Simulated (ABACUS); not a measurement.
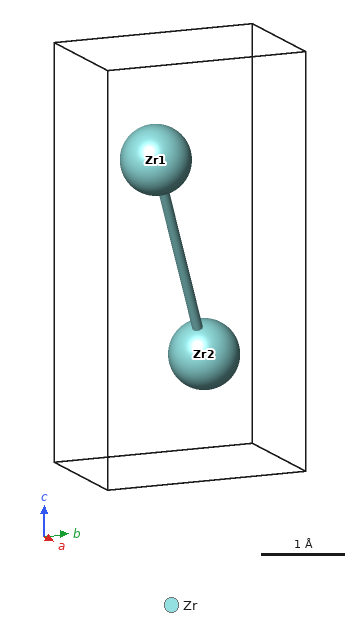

The input geometry (ball-and-stick view of the cell of the calculation, seen slightly off an axis; atoms are numbered from 1 in the order of the input). Near neighbours in the crystal (not all of them lie inside the picture): Zr has 12 Zr at 3.18 to 3.23 Å.

**Run report: Zr, band-structure run**

Zr (P6₃/mmc, 2 atoms in the cell), computed with Kohn-Sham DFT of a periodic cell, r2SCAN, SG15 ONCV 1.2 PBE, no spin polarisation (ABACUS 3.10.1).

The structure derives from an entry of the Crystallography Open Database. It belongs to a series of runs on one base structure; here: bands on the converged density.

**The input**
```
INPUT_PARAMETERS
suffix              Zr
calculation         nscf
basis_type          pw
pseudo_dir          ./
symmetry            -1
dft_functional      MGGA_X_R2SCAN+MGGA_C_R2SCAN
ecutwfc             76.0
pseudo_rcut         10
nspin               1
nbands              22
ks_solver           dav
smearing_method     fd
smearing_sigma      0.00367493
scf_thr             1e-08
scf_nmax            100
mixing_type         broyden
mixing_beta         0.7
mixing_tau          1
init_chg            file
pw_diag_thr         1e-07
out_band            1
kpar                4
```

**File STRU**
```
ATOMIC_SPECIES
Zr 91.2240 Zr_ONCV_PBE-1.2.upf

LATTICE_CONSTANT
1.8897261246

LATTICE_VECTORS
3.2320000000 0.0000000000 0.0000000000
-1.6160000000 2.7989941050 0.0000000000
0.0000000000 0.0000000000 5.1470000000

ATOMIC_POSITIONS
Cartesian

Zr
0.0
2
1.6160000002 0.9329980349 3.8602500000 1 1 1
-0.0000000002 1.8659960701 1.2867500000 1 1 1
```

**File KPT**
```
K_POINTS
12
Line
0.00000000 0.00000000 0.00000000 10 // G
0.50000000 0.00000000 0.00000000 10 // M
0.33333333 0.33333333 0.00000000 10 // K
0.00000000 0.00000000 0.00000000 10 // G
0.00000000 0.00000000 0.50000000 10 // A
0.50000000 0.00000000 0.50000000 10 // L
0.33333333 0.33333333 0.50000000 10 // H
0.00000000 0.00000000 0.50000000 1 // A
0.50000000 0.00000000 0.50000000 10 // L
0.50000000 0.00000000 0.00000000 1 // M
0.33333333 0.33333333 0.00000000 10 // K
0.33333333 0.33333333 0.50000000 1 // H
```

Hardware: 4 threads of Intel Xeon (Granite Rapids), 16 GiB of memory available, shared host.

Run as:
```bash
OMP_NUM_THREADS=1 mpirun -np 4 abacus > log
```

**What the program printed**
```
ABACUS v3.10.1

               Atomic-orbital Based Ab-initio Computation at UStc

 ------------------------------------------------------------------------------------

 READING GENERAL INFORMATION
                           global_out_dir = OUT.Zr/
                           global_in_card = INPUT
                               pseudo_dir = ./
                              orbital_dir =
                                    DSIZE = 4
                                    GSIZE = 1

 READING UNITCELL INFORMATION
                                    ntype = 1
                  lattice constant (Bohr) = 1.88973
              lattice constant (Angstrom) = 1

 READING ATOM TYPE 1
                               atom label = Zr
                      L=0, number of zeta = 1
                      L=1, number of zeta = 1
                      L=2, number of zeta = 1
             number of atom for this type = 2

                        TOTAL ATOM NUMBER = 2
CARTESIAN COORDINATES ( UNIT =       1.889726124600 Bohr ).
    atom                   x                   y                   z     mag                  vx                  vy                  vz
tauc_Zr1            1.6160000002        0.9329980349        3.8602500000  0.0000        0.0000000000        0.0000000000        0.0000000000
tauc_Zr2           -0.0000000002        1.8659960701        1.2867500000  0.0000        0.0000000000        0.0000000000        0.0000000000

                          Volume (Bohr^3) = 314.213
                             Volume (A^3) = 46.5615

 Lattice vectors: (Cartesian coordinate: in unit of a_0)
               +3.232                  +0                  +0
               -1.616            +2.79899                  +0
                   +0                  +0              +5.147
 Reciprocal vectors: (Cartesian coordinate: in unit of 2 pi/a_0)
            +0.309406           +0.178636                  -0
                   -0           +0.357271                  -0
                   +0                  -0           +0.194288
 The esolver type has been set to : ksdft_pw

                PAO radial cut off (Bohr) = 10

 Read in pseudopotential file is Zr_ONCV_PBE-1.2.upf
                     pseudopotential type = NC
          exchange-correlation functional = PBE
                 nonlocal core correction = 0
                        valence electrons = 12
                                     lmax = 2
                           number of zeta = 0
                     number of projectors = 6
                           L of projector = 0
                           L of projector = 0
                           L of projector = 1
                           L of projector = 1
                           L of projector = 2
                           L of projector = 2
 XC functional updated to : MGGA_X_R2SCAN+MGGA_C_R2SCAN
          exchange-correlation functional = MGGA_X_R2SCAN+MGGA_C_R2SCAN
     initial pseudo atomic orbital number = 0

 SETUP THE ELECTRONS NUMBER
            electron number of element Zr = 12
      total electron number of element Zr = 24
            AUTOSET number of electrons:  = 24
                           occupied bands = 12
                                   NBANDS = 22
                                   NLOCAL = 18

%%%%%%%%%%%%%%%%%%%%%%%%%%%%%%%%%%%%%%%%%%%%%%%%%%%%%%%%%%%%%%%%%%%%%%%%%%%%%%%%%%%%%%%%%%%%%%%%%%%%%%%%%%
 Warning: the number of valence electrons in pseudopotential > 4 for Zr: [Kr] 4d2 5s2
 Pseudopotentials with additional electrons can yield (more) accurate outcomes, but may be less efficient.
 If you're confident that your chosen pseudopotential is appropriate, you can safely ignore this warning.
%%%%%%%%%%%%%%%%%%%%%%%%%%%%%%%%%%%%%%%%%%%%%%%%%%%%%%%%%%%%%%%%%%%%%%%%%%%%%%%%%%%%%%%%%%%%%%%%%%%%%%%%%%

 SETUP THE PLANE WAVE BASIS
 energy cutoff for charge/potential (unit:Ry) = 304
            fft grid for charge/potential = [ 36, 36, 54 ]
                        fft grid division = [ 1, 1, 1 ]
        big fft grid for charge/potential = [ 36, 36, 54 ]
                                     nbxx = 69984
                                     nrxx = 69984

 SETUP PLANE WAVES FOR CHARGE/POTENTIAL
                    number of plane waves = 28085
                         number of sticks = 769

 PARALLEL PW FOR CHARGE/POTENTIAL
     PROC   COLUMNS(POT)             PW
        1            769          28085
 --------------- sum -------------------
        1            769          28085
                            number of |g| = 1364
                                  max |g| = 27.4934
                                  min |g| = 0

----------- Double Check Mixing Parameters Begin ------------
mixing_type: broyden
mixing_beta: 0.7
mixing_gg0: 1
mixing_gg0_min: 0.1
mixing_ndim: 8
----------- Double Check Mixing Parameters End ------------

 SETUP K-POINTS
                                    nspin = 1
                                   nkstot = 93
K-POINTS DIRECT COORDINATES
 KPOINTS    DIRECT_X    DIRECT_Y    DIRECT_Z  WEIGHT
       1  0.00000000  0.00000000  0.00000000  1.0000
       2  0.05000000  0.00000000  0.00000000  1.0000
       3  0.10000000  0.00000000  0.00000000  1.0000
       4  0.15000000  0.00000000  0.00000000  1.0000
       5  0.20000000  0.00000000  0.00000000  1.0000
       6  0.25000000  0.00000000  0.00000000  1.0000
       7  0.30000000  0.00000000  0.00000000  1.0000
       8  0.35000000  0.00000000  0.00000000  1.0000
       9  0.40000000  0.00000000  0.00000000  1.0000
      10  0.45000000  0.00000000  0.00000000  1.0000
      11  0.50000000  0.00000000  0.00000000  1.0000
      12  0.48333333  0.03333333  0.00000000  1.0000
      13  0.46666667  0.06666667  0.00000000  1.0000
      14  0.45000000  0.10000000  0.00000000  1.0000
      15  0.43333333  0.13333333  0.00000000  1.0000
      16  0.41666666  0.16666666  0.00000000  1.0000
      17  0.40000000  0.20000000  0.00000000  1.0000
      18  0.38333333  0.23333333  0.00000000  1.0000
      19  0.36666666  0.26666666  0.00000000  1.0000
      20  0.35000000  0.30000000  0.00000000  1.0000
      21  0.33333333  0.33333333  0.00000000  1.0000
      22  0.30000000  0.30000000  0.00000000  1.0000
      23  0.26666666  0.26666666  0.00000000  1.0000
      24  0.23333333  0.23333333  0.00000000  1.0000
      25  0.20000000  0.20000000  0.00000000  1.0000
      26  0.16666666  0.16666666  0.00000000  1.0000
      27  0.13333333  0.13333333  0.00000000  1.0000
      28  0.10000000  0.10000000  0.00000000  1.0000
      29  0.06666667  0.06666667  0.00000000  1.0000
      30  0.03333333  0.03333333  0.00000000  1.0000
[... 63 further k points ...]

           k-point number in this process = 24
       minimum distributed K point number = 23

[... K-POINTS CARTESIAN COORDINATES: 24 rows ...]

[... K-POINTS DIRECT COORDINATES: 24 rows ...]

 SETUP PLANE WAVES FOR WAVE FUNCTIONS
     energy cutoff for wavefunc (unit:Ry) = 76
              fft grid for wave functions = [ 36, 36, 54 ]
                    number of plane waves = 4391
                         number of sticks = 223

 PARALLEL PW FOR WAVE FUNCTIONS
     PROC   COLUMNS(POT)             PW
        1            223           4391
 --------------- sum -------------------
        1            223           4391

 SETUP NONLOCAL PSEUDOPOTENTIALS IN PLANE WAVE BASIS
 Zr non-local projectors:
 projector 1 L=0
 projector 2 L=0
 projector 3 L=1
 projector 4 L=1
 projector 5 L=2
 projector 6 L=2
      TOTAL NUMBER OF NONLOCAL PROJECTORS = 36

 Init Non-Local PseudoPotential table :
 Init Non-Local-Pseudopotential done.

                                     npwx = 3549

 -------------------------------------------
 NONSELF-CONSISTENT
 -------------------------------------------
                                 init_chg = file
 try to read charge from file
 Read in the charge density: OUT.Zr//Zr-CHARGE-DENSITY.restart
 try to read kinetic energy density from file
 Read in the kinetic energy density: OUT.Zr//Zr-TAU-DENSITY.restart

 PW ALGORITHM --------------- ION=   1  ELEC=   1--------------------------------
 k(1/93) Iter steps (avg)=16 threshold=1e-07
 k(2/93) Iter steps (avg)=15 threshold=1e-07
 k(3/93) Iter steps (avg)=17 threshold=1e-07
 k(4/93) Iter steps (avg)=19 threshold=1e-07
 k(5/93) Iter steps (avg)=26 threshold=1e-07
 k(6/93) Iter steps (avg)=21 threshold=1e-07
 k(7/93) Iter steps (avg)=20 threshold=1e-07
 k(8/93) Iter steps (avg)=18 threshold=1e-07
 k(9/93) Iter steps (avg)=18 threshold=1e-07
 k(10/93) Iter steps (avg)=20 threshold=1e-07
 k(11/93) Iter steps (avg)=19 threshold=1e-07
 k(12/93) Iter steps (avg)=17 threshold=1e-07
 k(13/93) Iter steps (avg)=17 threshold=1e-07
 k(14/93) Iter steps (avg)=16 threshold=1e-07
 k(15/93) Iter steps (avg)=16 threshold=1e-07
 k(16/93) Iter steps (avg)=17 threshold=1e-07
 k(17/93) Iter steps (avg)=17 threshold=1e-07
 k(18/93) Iter steps (avg)=18 threshold=1e-07
 k(19/93) Iter steps (avg)=20 threshold=1e-07
 k(20/93) Iter steps (avg)=20 threshold=1e-07
 k(21/93) Iter steps (avg)=21 threshold=1e-07
 k(22/93) Iter steps (avg)=20 threshold=1e-07
 k(23/93) Iter steps (avg)=17 threshold=1e-07
 k(24/93) Iter steps (avg)=16 threshold=1e-07
[... levels at 24 k points of this process ...]

 Density error is 0.00000000000
                          Error Threshold = 1.00000000000e-07
----------------------------------------------------------
     Energy           Rydberg                 eV
----------------------------------------------------------
 E_KohnSham     -189.7901035334      -2582.2268320646
 E_KS(sigma->0) -189.7894172321      -2582.2174944555
 E_Harris       -189.7901035334      -2582.2268320646
 E_band         -15.8372919259       -215.4774110819
 E_one_elec     -40.3477764113       -548.9596608235
 E_Hartree      28.3226777041        385.3497993939
 E_xc           -23.6262516245       -321.4516444743
 E_Ewald        -154.1373805991      -2097.1466509427
 E_entropy(-TS) -0.0013726027        -0.0186752181
 E_descf        0.0000000000         0.0000000000
 E_exx          0.0000000000         0.0000000000
 E_Fermi        1.0399896801         14.1497855103
----------------------------------------------------------

 charge density convergence is achieved
 final etot is -2582.2268321 eV
 EFERMI = 14.149785510 eV

 STATE ENERGY(eV) AND OCCUPATIONS    NSPIN == 1
 1/24 kpoint (Cartesian) = 0.0000 0.0000 0.0000 (3549 pws)
       1       -36.8672      0.0215054
       2       -36.7058      0.0215054
       3       -14.4585      0.0215054
       4       -13.5381      0.0215054
       5       -13.5381      0.0215054
       6       -13.4067      0.0215054
       7       -13.3937      0.0215054
       8       -13.3937      0.0215054
       9        7.93704      0.0215054
      10        10.8339      0.0215054
      11        15.0412    3.89164e-10
      12        15.0732    2.04914e-10
      13        15.0732    2.04914e-10
      14        15.2490    6.09146e-12
      15        15.8267    5.84693e-17
      16        15.8267    5.84692e-17
      17        16.4894    1.02543e-22
      18        16.4894    1.02543e-22
      19        18.8429    3.70694e-43
      20        18.8429    3.70694e-43
      21        23.7220    1.54650e-85
      22        25.0274        0.00000

 2/24 kpoint (Cartesian) = 0.015470 0.0089318 0.0000 (3513 pws)
       1       -36.8642      0.0215054
       2       -36.7046      0.0215054
       3       -14.4504      0.0215054
       4       -13.5560      0.0215054
       5       -13.5440      0.0215054
       6       -13.4124      0.0215054
       7       -13.4101      0.0215054
       8       -13.3959      0.0215054
       9        8.01130      0.0215054
      10        10.9014      0.0215054
      11        14.8367    2.32289e-08
      12        14.9069    5.71064e-09
      13        15.1414    5.23758e-11
      14        15.4385    1.37666e-13
      15        15.7590    2.26409e-16
      16        15.8905    1.63120e-17
      17        16.3899    7.50305e-22
      18        16.4198    4.12337e-22
      19        18.8950    1.30696e-43
      20        19.0726    3.74854e-45
      21        23.7401    1.07693e-85
      22        25.2152        0.00000

 3/24 kpoint (Cartesian) = 0.030941 0.017864 0.0000 (3517 pws)
       1       -36.8554      0.0215054
       2       -36.7010      0.0215054
       3       -14.4265      0.0215054
       4       -13.6081      0.0215054
       5       -13.5609      0.0215054
       6       -13.4660      0.0215054
       7       -13.4203      0.0215054
       8       -13.4026      0.0215054
       9        8.22929      0.0215054
      10        11.0942      0.0215054
      11        14.4771    3.08384e-05
      12        14.5487    7.37150e-06
      13        15.3444    9.03280e-13
      14        15.5414    1.75874e-14
      15        15.7217    4.77509e-16
      16        16.0800    3.69180e-19
      17        16.1770    5.30041e-20
      18        16.2357    1.64032e-20
      19        19.0276    9.20377e-45
      20        19.6392    4.48599e-50
      21        23.7625    6.87678e-86
      22        25.7421        0.00000

 4/24 kpoint (Cartesian) = 0.046411 0.026795 0.0000 (3531 pws)
       1       -36.8415      0.0215054
       2       -36.6956      0.0215054
       3       -14.3879      0.0215054
       4       -13.6892      0.0215054
       5       -13.5866      0.0215054
       6       -13.5479      0.0215054
       7       -13.4374      0.0215054
       8       -13.4137      0.0215054
       9        8.57652      0.0215054
      10        11.3799      0.0215054
      11        14.0676      0.0180246
      12        14.0891      0.0165784
      13        15.2984    2.26844e-12
      14        15.6773    1.16080e-15
      15        15.9397    6.10230e-18
      16        15.9865    2.39137e-18
      17        16.0065    1.60579e-18
      18        16.3885    7.70795e-22
      19        19.1942    3.29172e-46
      20        20.3727    1.91078e-56
      21        23.7280    1.37181e-85
      22        26.4847        0.00000

 5/24 kpoint (Cartesian) = 0.061881 0.035727 0.0000 (3525 pws)
       1       -36.8236      0.0215054
       2       -36.6892      0.0215054
       3       -14.3367      0.0215054
       4       -13.7914      0.0215054
       5       -13.6482      0.0215054
       6       -13.6178      0.0215054
       7       -13.4616      0.0215054
       8       -13.4285      0.0215054
       9        9.02835      0.0215054
      10        11.6888      0.0215054
      11        13.5538      0.0215052
      12        13.7394      0.0214995
      13        15.0561    2.88611e-10
      14        15.7044    6.74970e-16
      15        15.7161    5.34606e-16
      16        16.1311    1.32656e-19
      17        16.3677    1.16884e-21
      18        16.8047    1.87063e-25
      19        19.3570    1.26734e-47
      20        21.1777    1.94331e-63
      21        23.6042    1.63023e-84
      22        27.0074        0.00000

 6/24 kpoint (Cartesian) = 0.077351 0.044659 0.0000 (3535 pws)
       1       -36.8031      0.0215054
       2       -36.6827      0.0215054
       3       -14.2754      0.0215054
       4       -13.9046      0.0215054
       5       -13.7560      0.0215054
       6       -13.6515      0.0215054
       7       -13.4927      0.0215054
       8       -13.4455      0.0215054
       9        9.54862      0.0215054
      10        11.9003      0.0215054
      11        13.0642      0.0215054
      12        13.5110      0.0215053
      13        14.9138    4.97248e-09
      14        15.4542    1.00549e-13
      15        15.4838    5.56960e-14
      16        16.6920    1.78450e-24
      17        16.8143    1.54572e-25
      18        17.3103    7.59459e-30
      19        19.4956    7.92577e-49
      20        21.9995    1.41614e-70
      21        23.4072    8.39262e-83
      22        26.4501        0.00000

[... levels at 18 further k points ...]

 --------------------------------------------
 !FINAL_ETOT_IS -2582.226832064592 eV
 --------------------------------------------

 Output bands in file: OUT.Zr/BANDS_1.dat
```

**Standard output**
```
ABACUS v3.10.1

               Atomic-orbital Based Ab-initio Computation at UStc

 dft_functional readin is: MGGA_X_R2SCAN+MGGA_C_R2SCAN
 dft_functional in pseudopot file is: PBE
 Please make sure this is what you need

%%%%%%%%%%%%%%%%%%%%%%%%%%%%%%%%%%%%%%%%%%%%%%%%%%%%%%%%%%%%%%%%%%%%%%%%%%%%%%%%%%%%%%%%%%%%%%%%%%%%%%%%%
 Warning: the number of valence electrons in pseudopotential > 4 for Zr: [Kr] 4d2 5s2
 Pseudopotentials with additional electrons can yield (more) accurate outcomes, but may be less efficient.
 If you're confident that your chosen pseudopotential is appropriate, you can safely ignore this warning.
%%%%%%%%%%%%%%%%%%%%%%%%%%%%%%%%%%%%%%%%%%%%%%%%%%%%%%%%%%%%%%%%%%%%%%%%%%%%%%%%%%%%%%%%%%%%%%%%%%%%%%%%%

 UNIFORM GRID DIM        : 36 * 36 * 54
 UNIFORM GRID DIM(BIG)   : 36 * 36 * 54
func,idMGGA_X_R2SCAN 497
func,idMGGA_C_R2SCAN 498
 ---------------------------------------------------------
 ---------------------------------------------------------
 SPIN    KPOINTS         PROCESSORS  THREADS
 1       93              4           4
 ---------------------------------------------------------
 Use plane wave basis
 ---------------------------------------------------------
 ELEMENT NATOM       XC
 Zr      2
 ---------------------------------------------------------
 Initial plane wave basis and FFT box
 ---------------------------------------------------------
 -------------------------------------------
 NONSELF-CONSISTENT :
 -------------------------------------------
 START CHARGE      : file
 ITER       ETOT/eV          EDIFF/eV         DRHO         DKIN     TIME/s
 DA1     -2.58222683e+03   0.00000000e+00   0.0000e+00   0.0000e+00  27.38
```

**Results in brief**

- outcome: converged
- space group (tolerance 0.01 Å): P6₃/mmc (194)
- electrons treated: 24
- Fermi energy of the self-consistent step: 14.085 eV
- wall time: 28 s (CPU time 1.8 min)
- peak memory: 0.44 GiB
